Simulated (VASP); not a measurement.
# TiCo: electron bands by spin

TiCo in the cubic space group Pm3̄m; a = 2.946 Å. A PBEsol calculation by VASP (13 × 13 × 13 k-points). The cell of 2 atoms carries a moment of 0.74 μB. Zero is the Fermi level, the same for both spins.

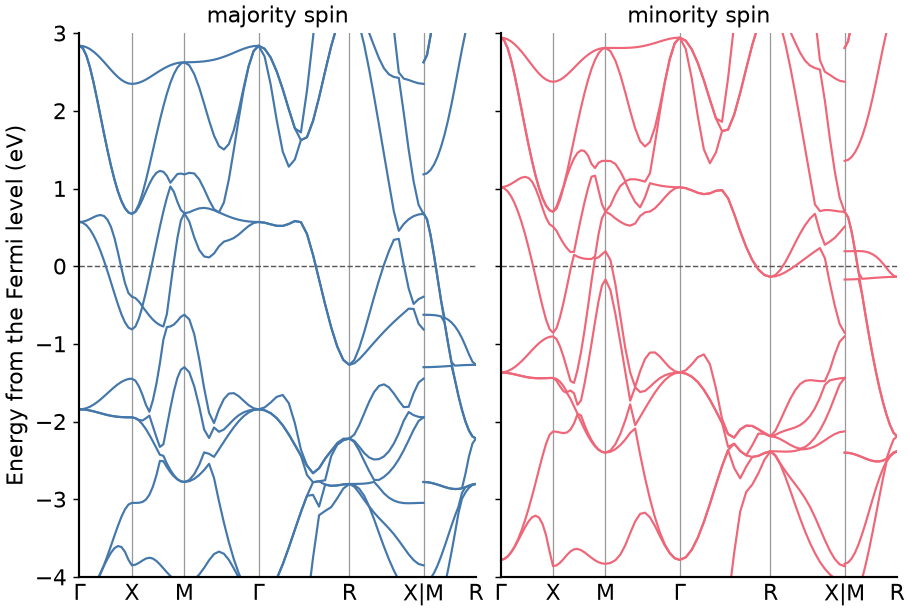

Two majority bands cross the Fermi level. Three minority bands cross the Fermi level. The bands are those of this one magnetic state; whether another order of the moments lies lower isn't tested here. Whether TiCo takes this structure at room conditions isn't tested here.

Run time: 64 s on 2 MPI ranks of Intel Xeon Platinum 8259CL at 2.50GHz (Skylake/Cascade Lake), shared host (VASP, SCF and bands, PBEsol, spin-polarised, TiCo, 2 atoms, k-mesh 13×13×13, cutoff 400 eV).
